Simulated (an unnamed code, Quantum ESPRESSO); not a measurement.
# AlAs (F-43m): third-order response, part 3 of 3

Which lines does AlAs (F-43m) show in Raman and infrared spectra?

Quantum ESPRESSO 8.0 development, patched; DFT LDA, scalar-relativistic, plane waves, PseudoDojo norm-conserving pseudopotentials.

So far. Step 5 (Zone-centre response): The acoustic modes at Γ come out as far as 2.3 cm⁻¹ from zero, where they should vanish, a small numerical error; the Born charges miss their sum rule by 0.0065 e, which is good. Step 6 (Zone-centre analysis): The rule moves no optical mode by more than 0.1 cm⁻¹. The relaxed cell has a = 5.624 Å (conventional setting).

**8. Sum rules set otherwise (asr crystal)**

The rule can be imposed in more than one way; the choices should agree where the raw error is small.

dynmat.in

```
 &input
    fildyn='g.dyn',
    asr='crystal',
    fileig='dynmat.eig',
    lperm=.true.,
 /
```

On the command line:

```console
$ dynmat.x -in dynmat.in > dynmat.out
```

Output:

```text
[banner, memory and clock lines left out]
Program DYNMAT v.8.0dev

     Reading Dynamical Matrix from file g.dyn
     ...Force constants read
     ...epsilon and Z* read
     ...Raman cross sections read
     Acoustic Sum Rule: || Z*(ASR) - Z*(orig)|| =    7.974872E-03
     Acoustic Sum Rule: ||dyn(ASR) - dyn(orig)||=    6.251269E-05
     A direction for q was not specified:TO-LO splitting will be absent

     Polarizability (A^3 units)
     multiply by 0.262009 for Clausius-Mossotti correction (not under assume_isolated = 'mt')
        29.905202    0.000000   -0.000000
         0.000000   29.905202   -0.000000
         0.000000    0.000000   29.905202

     IR activities are in (D/A)^2/amu units
     Raman activities are in A^4/amu units
     multiply Raman by 0.004713 for Clausius-Mossotti correction (not under assume_isolated = 'mt')

# mode   [cm-1]    [THz]      IR          Raman   depol.fact
    1     -0.00   -0.0000    0.0000         0.0000    0.7500
    2     -0.00   -0.0000    0.0000         0.0000    0.7500
    3      0.00    0.0000    0.0000         0.0000    0.7500
    4    358.92   10.7600    5.2938        69.5868    0.7500
    5    358.92   10.7600    5.2938        69.5868    0.7500
    6    358.92   10.7600    5.2938        69.5868    0.7500

Electronic dielectric permittivity tensor (relative, adimensional)
         9.449975    0.000000   -0.000000
         0.000000    9.449975   -0.000000
         0.000000    0.000000    9.449975

 ... with zone-center polar mode contributions
        11.420746    0.000000    0.000000
         0.000000   11.420746    0.000000
         0.000000    0.000000   11.420746
```

Hardware: 1 thread of Arm Neoverse N1, shared host.

Zone-centre frequencies as printed; negative means imaginary. Modes:

```csv
mode,frequency (cm⁻¹)
1,0
2,0
3,0
4,358.9
5,358.9
6,358.9
```

Against the first rule no mode moves by more than 0.1 cm⁻¹.

**9. Modes along a direction of q (1 0 0)**

A longitudinal polar mode sets up a macroscopic field that stiffens it; the term hangs on the direction from which q goes to zero.

dynmat.in

```
 &input
    fildyn='g.dyn',
    asr='simple',
    fileig='dynmat.eig',
    q(1)=1.0,
    q(2)=0.0,
    q(3)=0.0,
 /
```

On the command line:

```console
$ dynmat.x -in dynmat.in > dynmat.out
```

Output:

```text
[banner, memory and clock lines left out]
Program DYNMAT v.8.0dev

     Reading Dynamical Matrix from file g.dyn
     ...Force constants read
     ...epsilon and Z* read
     ...Raman cross sections read

     Polarizability (A^3 units)
     multiply by 0.262009 for Clausius-Mossotti correction (not under assume_isolated = 'mt')
        29.905202    0.000000   -0.000000
         0.000000   29.905202   -0.000000
         0.000000    0.000000   29.905202

     IR activities are in (D/A)^2/amu units
     Raman activities are in A^4/amu units
     multiply Raman by 0.004713 for Clausius-Mossotti correction (not under assume_isolated = 'mt')

# mode   [cm-1]    [THz]      IR          Raman   depol.fact
    1     -0.00   -0.0000    0.0000         0.0000    0.7500
    2     -0.00   -0.0000    0.0000         0.0000    0.7500
    3      0.00    0.0000    0.0000         0.0000    0.7500
    4    358.91   10.7597    5.2938        69.5868    0.7500
    5    358.91   10.7597    5.2938        69.5868    0.7500
    6    394.56   11.8287    5.2938        69.5868    0.7500
```

Hardware: 1 thread.

Read from the output:

```yaml
highest_mode_moved_by_the_lo_to_term: 394.6 cm⁻¹
```

Zone-centre frequencies as printed; negative means imaginary. Modes:

```csv
mode,frequency (cm⁻¹)
1,0
2,0
3,0
4,358.9
5,358.9
6,394.6
```

The field moves one mode, from 359 to 395 cm⁻¹; the others stay.

**10. A second program**

A second program on the same cell, potentials, cutoff and meshes tests the implementation of the phonon response, not its convergence. Its field response is summed in its own way. Its k mesh is centred on Γ.

This step: DFT LDA, scalar-relativistic, plane waves, PseudoDojo norm-conserving pseudopotentials (unnamed code).

input.yaml

```yaml
crystal:
  lattice:
    - [-2.8120544407, 0.0, 2.8120544407]
    - [0.0, 2.8120544407, 2.8120544407]
    - [-2.8120544407, 2.8120544407, 0.0]
  atoms:
    - { symbol: Al, position: [0.0, 0.0, 0.0] }
    - { symbol: As, position: [0.25, 0.25, 0.25] }
kpoints:
  mp_grid: { grid: [12, 12, 12] }
hamiltonian:
  xc: lda
  pseudopotentials: { kind: nc, accuracy: standard }
scf:
  occupations: { method: fixed }
output:
  eigenvalues: true
basis:
  ecutwfc: 1088.455
phonons:
  method: dfpt
  dielectric: true
  rigid_motions: translations
  raman: true
```

On the command line:

```console
$ dft run input.yaml --threads 4 --pin off --max-ram 8192MiB --backend cpu --events-out ev --progress --plain --runs-dir out
```

Output:

```text
Warning: basis.ecutwfc = 1088.455 eV is below the records' recommended 1088.45545 eV, and the density's cutoff is lower with it unless basis.ecutrho_ratio is high enough to keep the records' density cutoff: compare with a run at a higher cutoff
Engine: dft, aarch64-unknown-linux-gnu
Pseudopotentials: kind: nc
Pseudopotential: Al, nc, valence charge 3, recommended cutoff 598.650497 eV (normal), Al.nc.paw (PseudoDojo's, or run here from an input of PseudoDojo's; its table is named by hamiltonian.pseudopotentials.accuracy)
Pseudopotential: As, nc, valence charge 15, recommended cutoff 1088.45545 eV (normal), As.nc.paw (PseudoDojo's, or run here from an input of PseudoDojo's; its table is named by hamiltonian.pseudopotentials.accuracy)
Functional definition: SPW92
  exchange = slater_x
  correlation = pw_c
Crystal: 2 atoms, lattice volume = 44.473 Å³
Basis set: ecut = 1088.455 eV, 3695 PW (Γ), exchange–correlation on 90×90×90 points (8 copies of the dense FFT grid, shifted against one another)
Bands: 13, of which v1, the nominal top of the filled ones, is band 9 counted from 1 (8 counted from 0)
Symmetry: 24 space group operations
k-points: 280 of 1728 (irreducible under 4 space group operations, time reversal used)
Non-local potential: Al, projectors of the file, l = 0: 2, l = 1: 2, l = 2: 2
Non-local potential: As, projectors of the file, l = 0: 2, l = 1: 2, l = 2: 2
Initial density: superposition of atomic densities (chi_scale 0.1, normalization cell, long waves kept (reshape's long-wave potential 0.00 eV rms))
Initial wavefunctions: pseudopotential atomic-orbital guess
Functional: x = slater, c = lda
SCF iter   1: F=—  HF=-2949.164005 eV  |F-HF|=—  |Δ(HF+E_count)|=         —  Δρ=3.83e-2  dr2=6.83e-1  ethr=3.10e-3  ⟨swp⟩=5.2  Hψ=19190  notcnv=0  defer=530
preconditioner: auto → none  [insulator: Δε(μ)=1.816 eV  Ē_g=10.199 eV  n_scr=14 (ndim 8)  ℏωp=15.7 eV  f_vac=0.000  ε∞_Penn≈3.4]
SCF iter   2: F=—  HF=-2948.980426 eV  |F-HF|=—  |Δ(HF+E_count)|=   1.84e-1  Δρ=1.64e-2  dr2=8.85e-2  ethr=3.10e-3  ⟨swp⟩=2.0  Hψ=6470  notcnv=0  defer=530
SCF iter   3: F=—  HF=-2948.960314 eV  |F-HF|=—  |Δ(HF+E_count)|=   2.01e-2  Δρ=3.96e-3  dr2=6.03e-3  ethr=4.92e-4  ⟨swp⟩=3.0  Hψ=6727  notcnv=0  defer=548
SCF iter   4: F=—  HF=-2948.958730 eV  |F-HF|=—  |Δ(HF+E_count)|=   1.58e-3  Δρ=8.86e-4  dr2=1.12e-4  ethr=3.35e-5  ⟨swp⟩=2.2  Hψ=5127  notcnv=0  defer=550
SCF iter   5: F=—  HF=-2948.958712 eV  |F-HF|=—  |Δ(HF+E_count)|=   1.82e-5  Δρ=4.12e-5  dr2=3.71e-7  ethr=6.21e-7  ⟨swp⟩=2.8  Hψ=6234  notcnv=0  defer=549
SCF iter   6: F=—  HF=-2948.958772 eV  |F-HF|=—  |Δ(HF+E_count)|=   5.99e-5  Δρ=9.54e-6  dr2=1.20e-8  ethr=2.06e-9  ⟨swp⟩=2.0  Hψ=4712  notcnv=0  defer=548
SCF iter   7: F=-2948.958772 eV  HF=-2948.958772 eV  |F-HF|=1.36e-12  |Δ(HF+E_count)|=   2.02e-9  Δρ=7.38e-7  dr2=9.01e-11  ethr=1.00e-12  ⟨swp⟩=10.4  Hψ=30641  notcnv=0
SCF 1 converged in 7 iterations: F = -2948.958772 eV  dr2 = 9.01e-11
NSCF: frozen V_eff on 2 k-points
DFPT response loops at Γ: preconditioner auto → none (the input reference at scf.mixing.eps_inf says where Resta's filter doesn't serve); β = 0.50; Broyden in place of MSR1
── the response to a field inside a basis, on 12×12×12 k-points: an SCF that follows is theirs, and a resumed run solves both again ──
Bands: 10, of which v1, the nominal top of the filled ones, is band 9 counted from 1 (8 counted from 0)
k-points: 182
Initial density: handed on by an earlier stage of this run
Initial wavefunctions: pseudopotential atomic-orbital guess (no wavefunctions were taken with the density)
Eigensolver: Dense (182 Hₖ)
SCF iter   1: F=—  HF=-2948.954980 eV  |F-HF|=—  |Δ(HF+E_count)|=         —  Δρ=7.42e-5  dr2=4.01e-7  ethr=1.00e-1
preconditioner: auto → none  [insulator: Δε(μ)=1.416 eV  Ē_g=7.730 eV  n_scr=14 (ndim 8)  ℏωp=15.7 eV  f_vac=0.002  ε∞_Penn≈5.2]
SCF iter   2: F=—  HF=-2948.954981 eV  |F-HF|=—  |Δ(HF+E_count)|=   8.11e-8  Δρ=3.47e-5  dr2=6.88e-8  ethr=2.23e-9
SCF iter   3: F=—  HF=-2948.954981 eV  |F-HF|=—  |Δ(HF+E_count)|=   5.50e-8  Δρ=4.57e-6  dr2=1.07e-9  ethr=3.82e-10
SCF iter   4: F=-2948.954981 eV  HF=-2948.954981 eV  |F-HF|=1.05e-11  |Δ(HF+E_count)|=   1.19e-9  Δρ=1.53e-7  dr2=1.40e-11  ethr=5.92e-12
SCF 1 converged in 4 iterations: F = -2948.954981 eV  dr2 = 1.40e-11
DFPT response loops at Γ: mixed as the last ones told, above
DFPT response loops at Γ: mixed as the last ones told, above
WARN: field response: ε∞ stands inside a basis, on 12×12×12 points; the force constants stand on the 12×12×12 k-mesh, whose period is 13.74 times the interband length at k = (0.0000, 0.0000, 0.0000), direct gap 1.992 eV, under 14: take them and everything formed from them as unconverged, and compare with a denser kpoints.mp_grid
SCF converged after 7 iterations
Free energy (F): -2948.958772 eV
Harris-Foulkes:  -2948.958772 eV  (|F-HF|=1.36e-12)
Internal energy: -2948.958772 eV  (E = F + TS)
E sigma→0 (E₀):  -2948.958772 eV
Fermi energy:    6.462940 eV
--- Per-component energies (eV) ---
  E_band       = -267.237606
  E_kinetic    = 2091.680490
  E_local      = -2551.701469  (includes V_loc(G=0)·N_el)
  E_nonlocal   = -1370.205252
  E_hartree    = 1013.912945
  E_xc         = -666.808438
  E_vxc        = -464.837067  (∫ρ·V_xc dr)
  E_ewald      = -1465.837048
  E_smearing   = -0.000000  (= −TS)
  E_closure    = 0.000000  (closes the sum)
  Σ components = -2948.958772   (vs F -2948.958772, Δ=0.00e0)
--- Band table (eV; the first three rows and the last of 280) ---
  k-point 0: bands = [... 5 lower, -5.5634, 6.4629, 6.4629, 6.4629, 8.4549, 10.7613, 10.7613, 10.7613]
  k-point 1: bands = [... 5 lower, -5.4936, 5.6584, 6.3851, 6.3851, 8.9982, 10.8703, 10.9008, 10.9008]
  k-point 2: bands = [... 5 lower, -5.2905, 4.3202, 6.1957, 6.1957, 9.2496, 11.2023, 11.2023, 11.6478]
  k-point 279: bands = [... 5 lower, -3.5577, 0.9552, 4.2485, 4.2485, 7.7857, 8.6800, 16.8148, 16.8148]
--- Phonons (Γ-DFPT): 2 representative perturbations + reference, on 280 of 1728 k-points (Σ response iterations 7) ---
  k mesh reduced under 4 symmetry operations, with k and −k counted as one. Each operation leaves every solved perturbation unchanged. A smaller set is not considered because the run solves the response to a homogeneous field
  ASR residual: 5.765e-4 → 0.000e0 eV/Å²; symmetrization residual: 2.599e-5 eV/Å²
  ASR residual per site (eV/Å²): 1.77e-4 5.76e-4
  Γ frequencies (cm⁻¹): 0.00 0.00 0.00 358.91 358.91 358.91
  ε∞ (high-frequency dielectric tensor):
        9.394262     0.000000     0.000000
        0.000000     9.394262    -0.000000
        0.000000    -0.000000     9.394262
  ε⁰ (static dielectric tensor: ions relaxed, cell fixed):
       11.361921     0.000000     0.000000
        0.000000    11.361921    -0.000000
        0.000000    -0.000000    11.361921
  ε⁰ − ε∞ (ionic part):
        1.967659    -0.000000     0.000000
       -0.000000     1.967659    -0.000000
        0.000000    -0.000000     1.967659
  softest optical mode at Γ: 358.91 cm⁻¹; the repairs (sum rule, projections) moved no ω² at Γ by more than (1.91 cm⁻¹)²
  Born effective charges Z* (e; rows j = field, columns β = displacement):
    site 0:
         2.13179   -0.00000    0.00000
         0.00000    2.13179   -0.00000
         0.00000    0.00000    2.13179
    site 1:
        -2.13179    0.00000   -0.00000
        -0.00000   -2.13179    0.00000
        -0.00000   -0.00000   -2.13179
  Z* charge neutrality: 1.309e-3 e pre-enforcement
  solved inside a basis spanned on kpoints, on 12×12×12 k-points transformed towards the longest dipole: ε∞ is read to err by 2.7e-2, Z* by 1.6e-2 e (field_mesh: kpoints solves on kpoints); Z* is corrected for what the basis lacks
  Raman tensors (in the event stream and the table raman_tensors.tsv): an entry may err by 4.8e-3 Å², one of the second-order susceptibility by 4.2e-2 pm/V (basis, points and sum rule); their sum over the sites missed zero by 9.767e-5 Å² ahead of its enforcement
  optical modes at Γ without the LO–TO term, one row a degenerate level:
      ω (cm⁻¹)  modes    IR ((D/Å)²/amu)  static Raman (Å⁴/amu)  depolarisation
        358.91      3            15.8557               211.4936           0.750
  optical modes at Γ + LO–TO along q̂ = [1.0000, 0.0000, 0.0000]:
      ω (cm⁻¹)  modes    IR ((D/Å)²/amu)  static Raman (Å⁴/amu)  depolarisation
        358.91      2            10.5705               140.9957           0.750
        394.71      1             5.2852               174.7969           0.750
  optical modes at Γ + LO–TO along q̂ = [0.0000, 1.0000, 0.0000]:
      ω (cm⁻¹)  modes    IR ((D/Å)²/amu)  static Raman (Å⁴/amu)  depolarisation
        358.91      2            10.5705               140.9957           0.750
        394.71      1             5.2852               174.7969           0.750
  optical modes at Γ + LO–TO along q̂ = [0.0000, 0.0000, 1.0000]:
      ω (cm⁻¹)  modes    IR ((D/Å)²/amu)  static Raman (Å⁴/amu)  depolarisation
        358.91      2            10.5705               140.9957           0.750
        394.71      1             5.2852               174.7969           0.750
```

Wall time 7 min (4 threads); peak memory 2.3 GiB.

Read from the output:

* sum-rule residual before enforcement: 5.76e-4 eV/Å²
* miss of the charge sum rule: 0.001309 e
* estimated error of the dielectric tensor: 0.02677
* estimated error of the Born charges: 0.01641 e
* mean high-frequency dielectric constant: 9.394
* largest Born charge in size (third of the trace): 2.132 e
* mean static dielectric constant: 11.36
* highest mode moved by the LO-TO term: 394.7 cm⁻¹

Transverse modes. Lines of the infrared spectrum (strongest = 100):

```csv
position (cm⁻¹),label,"IR intensity ((D/Å)²/amu), degenerate modes summed, relative"
359,T2,100
```

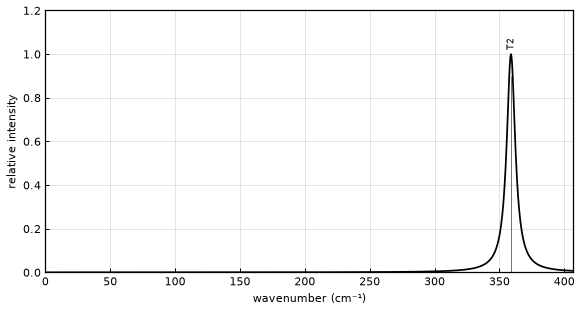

The infrared spectrum, broadened with Lorentzians of width 8 cm⁻¹; bars mark the lines.

Activity x (w_L - w)^4 (n + 1)/w, 532 nm, 300 K. Raman lines, with heights relative to the strongest:

```csv
position (cm⁻¹),label,"Stokes intensity, strongest 100"
359,T2,100
```

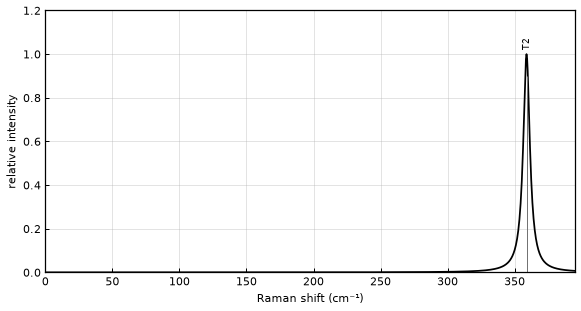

The Raman spectrum, broadened with Lorentzians of width 6 cm⁻¹; bars mark the lines.

The log warns that the force constants on this k mesh are to be taken as unconverged.

**11. The two compared: QE PseudoDojo and the unnamed code, PseudoDojo**

Numbers from this step:

| Quantity | Value |
| --- | --- |
| root-mean-square difference | 0 cm⁻¹ |
| largest difference | 0 cm⁻¹ |

Frequencies side by side, by row:

```csv
q (reciprocal lattice),mode,QE PseudoDojo (cm⁻¹),"unnamed code, PseudoDojo (cm⁻¹)"
0 0 0,1,0,0
0 0 0,2,0,0
0 0 0,3,0,0
0 0 0,4,358.9,358.9
0 0 0,5,358.9,358.9
0 0 0,6,358.9,358.9
```

The two runs side by side. Further quantities:

```csv
quantity,QE PseudoDojo,"unnamed code, PseudoDojo"
mean ε∞,9.45,9.394
"largest Born charge in size (e; the first before, the second after the charge sum rule)",2.137,2.132
summed IR intensity ((D/Å)²/amu),15.88,15.86
summed Raman activity (Å⁴/amu),208.8,211.5
```

At the zone centre the largest difference (acoustic modes at Γ apart) is 0.003 % of the highest mode.

**12. What came out**

```
space group after relaxation                                           : F-43m
volume per atom                                                        : 22.2 Å³
gap on the k-mesh                                                      : 1.32 eV
highest optical zone-centre mode (no LO-TO term)                       : 358.9 cm⁻¹
highest mode moved by the LO-TO term                                   : 394.6 cm⁻¹
mean high-frequency dielectric constant                                : 9.45
largest Born charge in size (third of the trace)                       : 2.14 e
mean static dielectric constant                                        : 11.4
imaginary optical modes at the zone centre (no q mesh in this session) : none
largest difference from the unnamed code, PseudoDojo                             : 0 cm⁻¹
```

What this shows: The largest Raman activity of AlAs (F-43m) lies at 359 cm⁻¹ and the strongest infrared line at 359 cm⁻¹ (transverse modes). At the LDA level the optical modes of AlAs (F-43m) at the zone centre (no LO-TO term) lie at 359 cm⁻¹. Along the directions run, the highest mode that the macroscopic field moves lies at 395 cm⁻¹. Lattice motion raises the mean dielectric constant from 9.45 to 11.42. The Raman intensities rest on static tensors of the transverse modes; green light lies near or above this gap, where resonance changes them. The Born charge of Al is 2.130 e against a formal charge of +3: moving the atom carries less polarisation than a rigid ion would, as is usual in tetrahedral, largely covalent crystals. The Lyddane-Sachs-Teller relation holds: (ωLO/ωTO)² is 1.21 and ε₀/ε∞ is 1.21. QE PseudoDojo and the unnamed code, PseudoDojo agree to 0.01 cm⁻¹ (0.003 % of the highest mode compared) on all solved modes but the acoustic ones at Γ, without the LO-TO term. These are harmonic frequencies at zero temperature: anharmonic shifts and linewidths and thermal expansion are left out. The unnamed code's log warns that force constants on this k mesh are to be taken as unconverged, an error that the frequencies of both programs share. The build is a development version in which the Raman tensors of release 7.5 are mended; dynmat.x leaves out the electro-optic term of LO lines.

[Host names and launcher messages were left out of these logs when they were recorded.]

[Logs are printed without paths, hosts, clocks, repeated set-up lines and the standing remarks that a program may print on its own settings, such as how far it seeks lower states.]

[Hosts, paths, dates, database ids (printed as entryN), source tags and the programs' standing remarks are cut or masked in the printed files.]
